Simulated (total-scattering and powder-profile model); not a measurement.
# Preferred orientation in the powder pattern of NiMoP₂

NiMoP₂ in the hexagonal space group P6₃/mmc, with a = 3.331 Å and c = 11.125 Å (computed by DFT). The lines were simulated for Mo Kα₁ and Kα₂ radiation, once for crystallites that point in all directions alike and once for a sample with a preferred orientation. Lines that stand closer than their width are drawn as one, and each pattern is scaled to its own strongest.

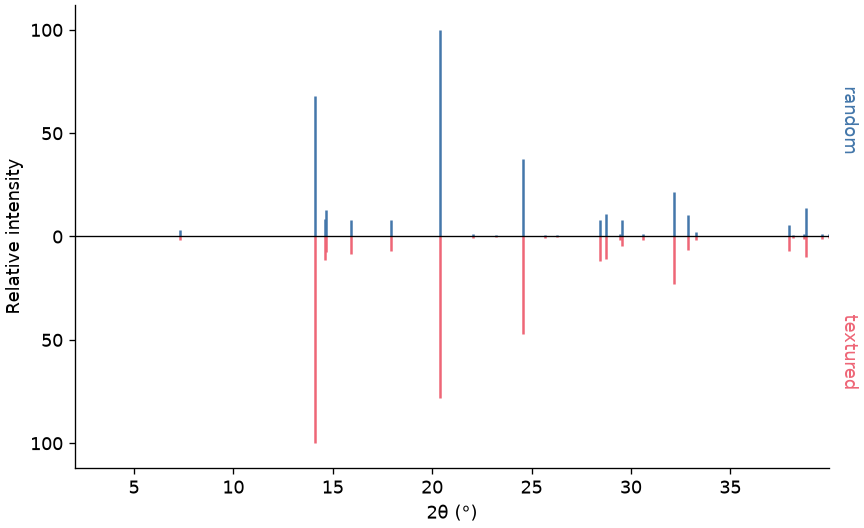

The clearest sign is the peak at 14.1°, (100): 68 % of the strongest in the random powder, 100 % in the textured one. The texture follows the March–Dollase function with parameter 0.7, under 1: crystallites lie mostly with (010) planes parallel to the sample's surface, as plates do, and reflections of planes near to them gain. All lines stay in place. Only the intensities mislead, for instance when they are used to find atomic positions or phase fractions. The run says nothing on whether this crystal structure is the stable one.
